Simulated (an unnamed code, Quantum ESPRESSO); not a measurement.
The Raman spectrum computed for K2Te, space group Fm-3m.

Level of theory: DFT LDA, scalar-relativistic, plane waves, norm-conserving pseudopotentials of its library (PseudoDojo's, some remade), in the unnamed code. Settings: cutoff 1115.67 eV, 6×6×6 k-mesh, fixed occupations, PseudoDojo norm-conserving pseudopotentials potentials. The program's warnings: cutoff below recommended.

The database entry behind the starting cell differs from later determinations by our own check (0.1 to 0.3 % short, probably kX units), so it need not match the best structure at ambient conditions.

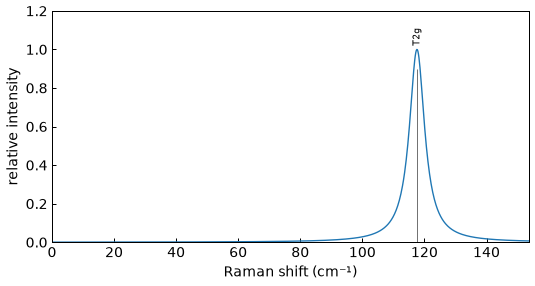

The Raman spectrum, broadened with Lorentzians of width 6 cm⁻¹; bars mark the lines.

**Question.** Describe the result.

The strongest Raman line lies at 118 cm⁻¹ (T2g). 3 atoms give 6 optical modes at Γ; symmetry groups them and decides which can show, and 1 distinct line is stronger than 1 % of the strongest. The crystal has an inversion centre, so only even (g) modes are Raman active.

Static, non-resonant; transverse modes. Lines of the Raman spectrum (strongest = 100):

```tsv
position (cm⁻¹)	label	Raman activity (Å⁴/amu), powder, relative
115	T1u	0.0
118	T2g	100
```

Measured cost: 5.5 min on 4 threads of Arm Neoverse V1, shared host (unnamed code, DFPT phonons and Raman tensors, LDA, K2Te, 3 atoms, k-mesh 6×6×6, cutoff 1115.7 eV).

[Host names and launcher messages were left out of these logs when they were recorded.]

[Logs are printed without paths, hosts, clocks, repeated set-up lines and the standing remarks that a program may print on its own settings, such as how far it seeks lower states.]

[Hosts, paths, dates, database ids (printed as entryN), source tags and the programs' standing remarks are cut or masked in the printed files.]

[This study's Quantum ESPRESSO runs used a patched development version (8.0dev).]
